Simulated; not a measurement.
# Charge state 0 of Cu_Al in AlN (F-43m), part 2 of 2

One charge state (0) of a substitutional impurity in AlN (F-43m), run in a cell of 54 host atoms with 1 Al taken out and 1 Cu put in.

Plane-wave PAW DFT, r2SCAN; relaxation and single points of a defect supercell.

So far: Starting point; Relaxing the atoms, r2SCAN.

**2. Relaxing the atoms, r2SCAN (continued)**

Level of this step: plane-wave PAW DFT, r2SCAN; relaxation of all atoms of a defect supercell; PAW set soft_1.

Relaxation path:

| step | energy less that of the first step (eV) | largest force component (eV/Å) |
| --- | --- | --- |
| 1 | 0.0000 | 2.6511 |
| 2 | -1.3448 | 1.4996 |
| 3 | -1.9573 | 0.2565 |
| 4 | -1.9312 | 0.3439 |
| 5 | -1.9722 | 0.0325 |
| 6 | -1.9724 | 0.0151 |

Relaxation step 4 was tried and not accepted.

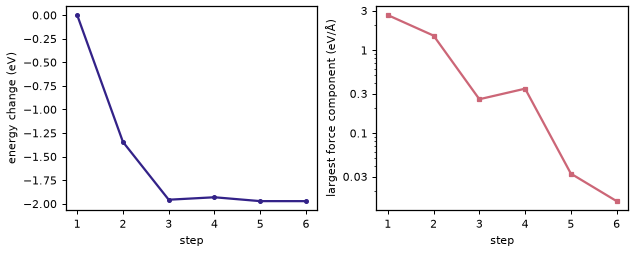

Energy and largest force along the relaxation.

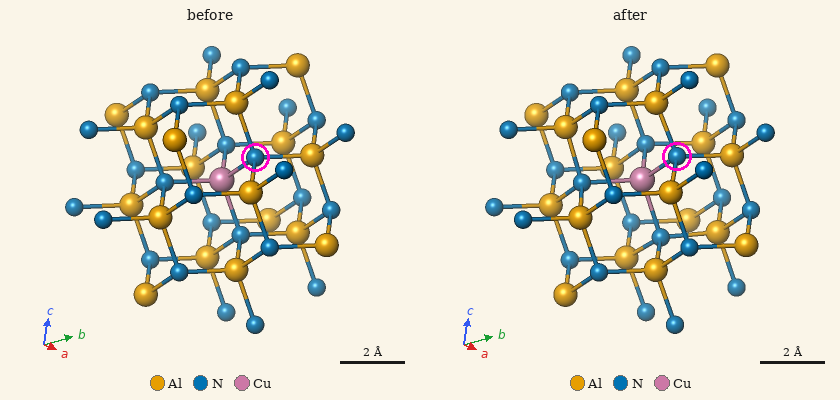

Before and after: the atoms that start within 5 Å of the centre. N36, which moves most, is ringed if it is among them.

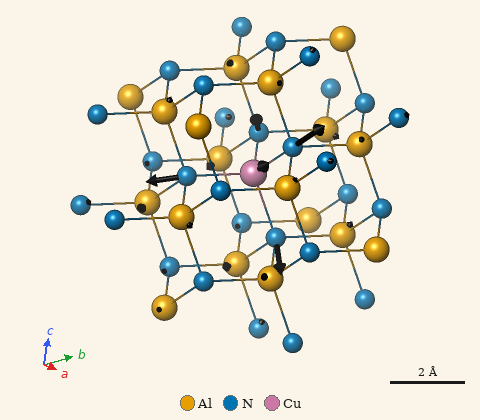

Displacements in the relaxation from the typed sites near the centre, exaggerated, the mean shift taken out; the longest in the cell stands for 0.12 Å.

The atoms that moved most (Å, from the sites as typed, ahead of the random displacement, the mean shift of all atoms taken out):

| atom | dx | dy | dz | length |
| --- | --- | --- | --- | --- |
| N36 | 0.068 | 0.066 | 0.068 | 0.117 |
| N30 | -0.054 | 0.027 | -0.054 | 0.081 |
| N34 | -0.054 | -0.053 | 0.029 | 0.081 |
| N18 | 0.029 | -0.052 | -0.053 | 0.080 |
| Cu35 | 0.024 | 0.028 | 0.025 | 0.045 |
| Al29 | -0.013 | -0.019 | -0.013 | 0.026 |
| Al33 | -0.012 | -0.012 | -0.019 | 0.026 |
| Al17 | -0.019 | -0.012 | -0.012 | 0.025 |

The largest force component ends at 0.0151 eV/Å, within the tolerance of 0.02 eV/Å. The energy fell by 1.97 eV, counted from the randomly displaced start.

Neighbours of Cu35 at the end:

| atom | distance (Å) |
| --- | --- |
| N36 | 1.964 |
| N30 | 1.984 |
| N18 | 1.987 |
| N34 | 1.987 |
| Al53 | 3.056 |
| Al31 | 3.057 |
| Al23 | 3.059 |
| Al47 | 3.089 |
| Al25 | 3.090 |
| Al51 | 3.091 |
| Al13 | 3.093 |
| Al21 | 3.093 |
| Al5 | 3.094 |
| Al29 | 3.143 |
| Al33 | 3.144 |
| Al17 | 3.144 |

**3. Single point**

The relaxed structure is kept and the sampling changed to a 2×2×2 shifted mesh. This run also reports how far each state near the gap is spread, and the spin density at the nuclei.

The sampling is now a 2×2×2 shifted mesh.

q0_M2.point/input.yaml

```yaml
crystal:
  checkpoint: "../q0_M2.relax.run"
  host: checkpoint
basis:
  ecutwfc: 500
  xc_grid: 2
hamiltonian:
  xc: r2scan
  pseudopotentials: { kind: paw, paw: { folder: soft_1 } }
kpoints:
  mp_grid: { grid: [2, 2, 2], shift: [0.5, 0.5, 0.5] }
magnetization:
  spin_polarized: true
  initial_magnetization: 2
  spin_locking: { lock_magnetization: hard }
scf:
  occupations: { method: fermi_dirac, width: 0.01 }
  max_iter: 60
output:
  forces: true
  eigenvalues: true
  charged_corrections:
    epsilon: 4.64
    static_epsilon: 8.51
    defect_position: [0.333333, 0.666667, 0.666667]
  eigenstates: { localisation: true }
  populations: true
  efg: {}
  band_densities: [{ bands: [v1, v1] }, { bands: [c1, c1] }]
  write_density: true
  write_potential: true
  volumetric_format: npy
checkpoint:
  read: "../q0_M2.relax.run"
  write: "../q0_M2.point.run"
  compress: false
  write_wavefunctions: false
  write_every: 100000
```

On the command line:

```sh
$ dft run input.yaml --threads 4 --pin off --max-ram 7536MiB --backend cpu --events-out ev --progress --plain --runs-dir out
```

Numbers of over 12 decimals in the logs are rounded to 6 here.

What it wrote:

```text
[...]
crystal.checkpoint: the structure is that of <dir>, a `relax` run, at its step 6: its result, under r2scan at a charge of 0 e; 54 atoms read, 1 with a starting moment; crystal.structure_sha256 for this input is
[...]
Crystal: 54 atoms, lattice volume = 563.102 Å³
Basis set: ecut = 500 eV, 14331 PW (Γ), exchange–correlation on 144×144×144 points (8 copies of the dense FFT grid, shifted against one another)
Bands: 171, of which v1, the nominal top of the filled ones, is band 116 counted from 1 (115 counted from 0)
Symmetry: 1 space group operations
[...]
k-points: 4 of 8 (time reversal used)
[...]
Stability of the state it starts from, as read at its close in the collinear treatment: not read, because the mixer in use, unlike msr1, does not test its closes by its own steps (another_mixer); its run was given moments
Starting moments: Σ|m| = 2 μB on 1 of 54 sites; this step starts from the density that it was given
[...]
SCF iter  15: F=-31152.385145 eV  HF=-31152.385145 eV  |F-HF|=8.95e-9  |Δ(HF+E_count)|=   4.71e-8  Δρ=1.14e-6 (↑9.07e-7 ↓1.14e-6)  dr2=1.21e-8  dr2_τ=1.01e-10  dr2_m=4.14e-10  M=2.000 μB ∫|m|=2.148 μB  ethr=4.24e-11  ⟨swp⟩=6.9  Hψ=5957  notcnv=0
SCF 1 converged in 15 iterations: F = -31152.385145 eV  dr2 = 1.21e-8
[...]
this state was not tested for a lower state beside it, because the mixer in use, unlike msr1, does not test its closes by its own steps (another_mixer; see scf.mixing.algorithm and scf.lower_state_search)
SCF converged after 15 iterations
Magnetization: 2.0000 μB (117.0000 up, 115.0000 down)
Absolute magnetization: 2.1530 μB (∫|ρ↑−ρ↓|, with the PAW one-centre terms)
[...]
Per-site moments (μB) at R_I (Å): [(3.6800362795386364e-5, 0.779868), (-7.847986626650902e-5, 0.779701), (2.7017067084923807e-5, 0.779489), [... 51 left out ...]
Free energy (F): -31152.385145 eV
[...]
Internal energy: -31152.385144 eV  (E = F + TS)
E sigma→0 (E₀):  -31152.385145 eV
Entropy (-TS):   -0.000001 eV (-0.000 meV/atom)
Fermi energy:    7.791830 (↑ 9.318730, ↓ 7.791830) eV
[...]
--- Forces (eV/Å), atoms counted from 1 ---
  atom   1  Al     0.05505919     0.02583300     0.02873602
  atom   2  N     -0.05750492    -0.04576490    -0.04789653
  [... 2 atoms left out ...]
  atom   5  Al     0.04899617     0.00412159    -0.07723450
  [... 7 atoms left out ...]
  atom  13  Al     0.04640755    -0.08082480     0.00345472
  [... 4 atoms left out ...]
  atom  18  N     -0.08976382     0.07431659     0.06863511
  [... 2 atoms left out ...]
  atom  21  Al    -0.07727344     0.00122988     0.05169489
  [... 3 atoms left out ...]
  atom  25  Al    -0.08195309     0.04322360     0.00261794
  [... 4 atoms left out ...]
  atom  30  N      0.06391752    -0.09639206     0.06819314
  [... 3 atoms left out ...]
  atom  34  N      0.07082374     0.08039643    -0.09748920
  atom  35  Cu    -0.06382254    -0.06563681    -0.06151569
  atom  36  N     -0.05916425    -0.07207609    -0.06077661
  [... 10 atoms left out ...]
  atom  47  Al     0.00010356     0.04347371    -0.08377120
  [... 7 atoms left out ...]
  max |Σ_I F_I| component: 4.98e-3 eV/Å
--- PAW observables at the nuclei: V_zz in 10²¹ V/m², potentials from the cell's mean, atoms counted from 1 ---
  [... 8 lines on atoms farther from the defect left out ...]
  atom   5  Al V_zz =    +0.466832   η = 0.1580   by run symmetry: allowed
            electrostatic potential = -1230.924749 V   contact ρ = 10108.279446 e/Å³   contact ρ_s (e/Å³): all electrons -0.031984, valence -0.033147
  [... 14 lines on atoms farther from the defect left out ...]
  atom  13  Al V_zz =    +0.468368   η = 0.1599   by run symmetry: allowed
[...]
atom  18  N  V_zz =    +4.679053   η = 0.1815   by run symmetry: allowed
[...]
atom  21  Al V_zz =    +0.469077   η = 0.1613   by run symmetry: allowed
[...]
atom  25  Al V_zz =    +0.464002   η = 0.1524   by run symmetry: allowed
[...]
atom  30  N  V_zz =    +4.546110   η = 0.1912   by run symmetry: allowed
[...]
atom  34  N  V_zz =    +4.645518   η = 0.1834   by run symmetry: allowed
[...]
atom  35  Cu V_zz =   -12.255928   η = 0.0725   by run symmetry: allowed
[...]
atom  36  N  V_zz =    +0.455826   η = 0.0273   by run symmetry: allowed
[...]
atom  47  Al V_zz =    +0.464678   η = 0.1484   by run symmetry: allowed
[...]
--- Band table (eV; the first three rows and the last of 8) ---
[...]
[... further k-points left out ...]
--- Löwdin populations: 54 sites ---
  site symbol       q [e]    m [muB]
     0     Al      1.8884    -0.0001
     1      N      6.0467    -0.0001
  [... 2 atoms left out ...]
     4     Al      1.9077    -0.0053
  [... 7 atoms left out ...]
    12     Al      1.9078    -0.0054
  [... 4 atoms left out ...]
    17      N      5.9825     0.3656
  [... 2 atoms left out ...]
    20     Al      1.9077    -0.0053
  [... 3 atoms left out ...]
    24     Al      1.9080    -0.0051
  [... 4 atoms left out ...]
    29      N      5.9870     0.3567
  [... 3 atoms left out ...]
    33      N      5.9838     0.3630
    34     Cu     17.7359     0.6233
    35      N      6.1011     0.1289
  [... 10 atoms left out ...]
    46     Al      1.9081    -0.0051
  [... 7 atoms left out ...]
  spilling = 0.007795 (of n_electrons = 232.000000)
--- Band densities, each state counted as filled ---
  window                                       electrons  max residual (eV)  cut levels
  bands: [v1, v1]                    1.000000 + 1.000000             2.8e-4           1
  bands: [c1, c1]                    1.000000 + 1.000000             2.2e-4           1
```

Elapsed: 2 min, on 4 threads of Arm Neoverse V2, shared host; peak memory 3.1 GiB; 7.9 min of CPU time.

Reading the cycles: dr2 is the Hartree energy of the density residual (eV), the measure of convergence; HF is the Harris–Foulkes estimate of the energy, which meets the free energy F at convergence.

Under r2SCAN at a 2×2×2 shifted mesh the largest force component on this structure is 0.14 eV/Å, so it isn't at rest in these settings.

States next to the filling edge at the first k-point, on the run's own zero (eigenstates.tsv). The participation number counts the atoms that a state is spread over, of 54; bands count from 0.

| spin | band | energy (eV) | occupation | participation | largest share on | share |
| --- | --- | --- | --- | --- | --- | --- |
| down | 109 | 6.451 | 1.00 | 30.2 | N50 | 0.05 |
| down | 110 | 6.642 | 1.00 | 22.4 | Cu35 | 0.11 |
| down | 111 | 6.644 | 1.00 | 22.7 | Cu35 | 0.11 |
| down | 112 | 6.697 | 1.00 | 30.3 | N28 | 0.05 |
| down | 113 | 6.697 | 1.00 | 30.5 | N36 | 0.05 |
| down | 114 | 7.652 | 1.00 | 4.7 | Cu35 | 0.35 |
| down | 115 | 8.261 | 0.00 | 4.7 | Cu35 | 0.36 |
| down | 116 | 8.261 | 0.00 | 4.7 | Cu35 | 0.36 |
| down | 117 | 11.999 | 0.00 | 48.9 | Al9 | 0.03 |
| down | 118 | 12.052 | 0.00 | 49.2 | Al15 | 0.03 |
| down | 119 | 12.052 | 0.00 | 49.2 | Al27 | 0.03 |
| up | 111 | 6.524 | 1.00 | 26.5 | N36 | 0.09 |
| up | 112 | 6.648 | 1.00 | 26.0 | N2 | 0.06 |
| up | 113 | 6.648 | 1.00 | 26.1 | N44 | 0.06 |
| up | 114 | 7.144 | 1.00 | 7.9 | N18 | 0.21 |
| up | 115 | 7.151 | 1.00 | 8.0 | N30 | 0.23 |
| up | 116 | 7.279 | 1.00 | 5.2 | Cu35 | 0.30 |
| up | 117 | 11.981 | 0.00 | 49.5 | Al9 | 0.03 |
| up | 118 | 12.032 | 0.00 | 49.5 | Al9 | 0.03 |
| up | 119 | 12.032 | 0.00 | 49.5 | Al27 | 0.03 |
| up | 120 | 12.122 | 0.00 | 53.6 | Cu35 | 0.02 |
| up | 121 | 12.819 | 0.00 | 48.8 | Al15 | 0.03 |

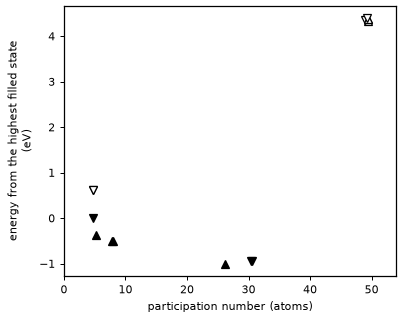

States next to the filling edge at the first k-point: energy against spread. Filled marks are occupied, open marks empty; triangles up and down are the spins.

Under r2SCAN at the first k-point of a 2×2×2 shifted mesh, the highest filled state is spin down, spread over 5 of 54 atoms, and the lowest empty one, 0.61 eV above it, is spin down, spread over 5 of 54 atoms.

Valence electrons by atom (Löwdin), nearest atoms first, with the excess over far atoms of the same element, which can also hold differences between inequivalent host sites (the log counts sites from 0):

| atom | distance from the centre (Å) | electrons | excess |
| --- | --- | --- | --- |
| Cu35 | 0.04 | 17.736 | - |
| N18 | 1.97 | 5.983 | -0.063 |
| N30 | 1.97 | 5.987 | -0.059 |
| N34 | 1.97 | 5.984 | -0.062 |
| N36 | 2.01 | 6.101 | 0.055 |
| Al25 | 3.09 | 1.908 | 0.020 |
| Al5 | 3.09 | 1.908 | 0.020 |
| Al21 | 3.09 | 1.908 | 0.020 |

The largest moments in the atoms' spheres: Cu35 0.71, N18 0.23, N34 0.23, N30 0.23, N36 0.09, N50 0.03 μB.

Contact couplings A = (2/3) μ0 ge μB gN μN ρs / (2S h), for each element's most abundant magnetic isotope:

| atom | isotope | distance from the centre (Å) | contact spin density (e/Å³) | A (MHz) |
| --- | --- | --- | --- | --- |
| Cu35 | 63Cu | 0.04 | -1.73 | -152.4 |
| N18 | 14N | 1.97 | 0.488 | 11.7 |
| N34 | 14N | 1.97 | 0.483 | 11.6 |
| N30 | 14N | 1.97 | 0.472 | 11.3 |
| Al17 | 27Al | 3.11 | -0.0717 | -6.2 |
| Al33 | 27Al | 3.11 | -0.0711 | -6.1 |
| Al29 | 27Al | 3.11 | -0.0693 | -6.0 |
| Al53 | 27Al | 3.09 | 0.0449 | 3.9 |
| Al31 | 27Al | 3.09 | 0.0444 | 3.8 |
| Al23 | 27Al | 3.09 | 0.0435 | 3.8 |

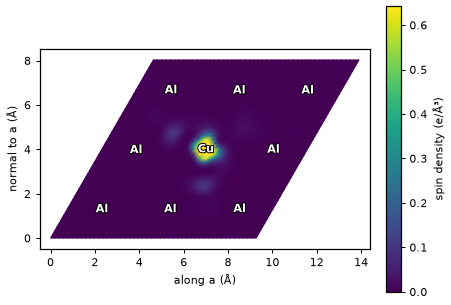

Spin density in the ac plane at fractional y = 0.667, through the centre, with atoms of Al and Cu within 0.45 Å of it.

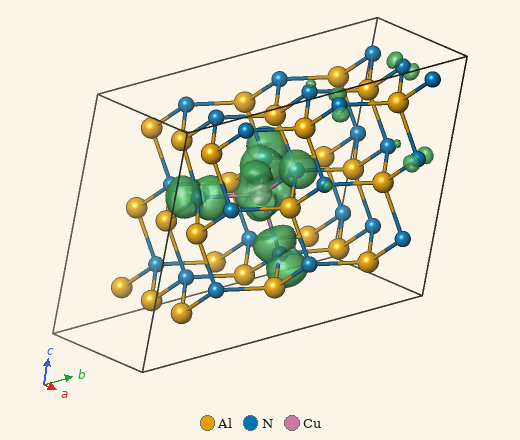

Surface of spin density = 0.038 e/Å³, which holds about 70 % of the integral of its size.

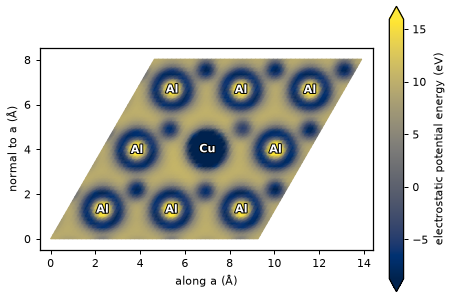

Electrostatic potential energy in the ac plane at fractional y = 0.667, through the centre, with atoms of Al and Cu within 0.45 Å of it. With pseudopotentials it is smooth inside the atoms' cores, unlike the true potential.

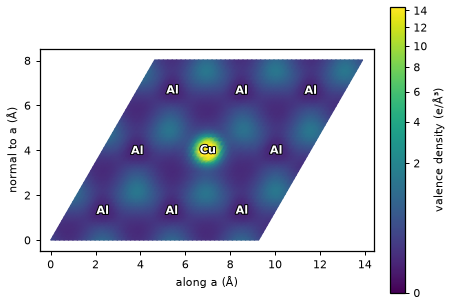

Valence density in the ac plane at fractional y = 0.667, through the centre, with atoms of Al and Cu within 0.45 Å of it. It is the smooth field of the valence electrons, not physical close to the nuclei. The colour scale is stretched toward low values.

From the caveats of place-levels on the r2SCAN run of this state at a 2×2×2 shifted mesh, each cut to its opening words:

- charge 0 (2 μB): flagged: stability check not made

**4. Summary of results**

```yaml
charge: 0
total_moment: 2.00 μB, locked in the input
energy_gained_in_the_first_finished_relaxation_of_this_state_as_set_up: 1.97 eV, from the randomly displaced start
largest_displacement_from_the_ideal_sites: 0.12 Å
neighbours_of_cu35: N 1.96, N 1.98, N 1.99, N 1.99, Al 3.06, Al 3.06, Al 3.06, Al 3.09, Al 3.09, Al 3.09, Al 3.09, Al 3.09, Al 3.09 Å
move_of_cu35_off_its_site: 0.04 Å
highest_filled_state_at_the_first_k_point: spin down, spread over 5 of 54 atoms
lowest_empty_state_at_the_first_k_point: 0.61 eV above it, spin down, spread over 5 of 54 atoms
largest_moment_in_an_atom_s_sphere: 0.71 μB on Cu35
largest_contact_hyperfine_coupling: -152 MHz (63Cu, Cu35)
```

**Reading.** At charge 0 the cell relaxes by 1.97 eV from its start (a figure that depends in part on that start) in its first finished relaxation; after the last one (r2SCAN) atoms stand up to 0.12 Å from the ideal sites; at the first k-point the highest filled state is spread over 5 of 54 atoms and the lowest empty one lies 0.61 eV above it. place-levels (r2SCAN) holds charge 0 at 2 μB (lowest) and 0 μB (0.36 eV over the lowest), and puts (+1/0) at 0.57 eV and (0/−1) at 1.61 eV above the valence top, with a gap of 3.92 eV. The energy fell by 1.972 eV from the randomly displaced start; against the sites as typed, N36 ends farthest off, by 0.12 Å, once the mean shift is taken out. Limits: r2SCAN makes the gap too small and tends to spread out bound carriers; force components of up to 0.14 eV/Å remain in a run at the final settings.

[Logs are printed without paths, hosts, clocks, repeated set-up lines and the standing remarks that a program may print on its own settings, such as how far it seeks lower states.]

[Hosts, paths, dates, database ids (printed as entryN), source tags and the programs' standing remarks are cut or masked in the printed files.]

[A defect's name tells the site on which it was built; relaxed atoms can leave that site.]

[For some hosts the program warned that the k-mesh of the response run may be too coarse for force constants and the static dielectric constant; such warnings are not shown here.]
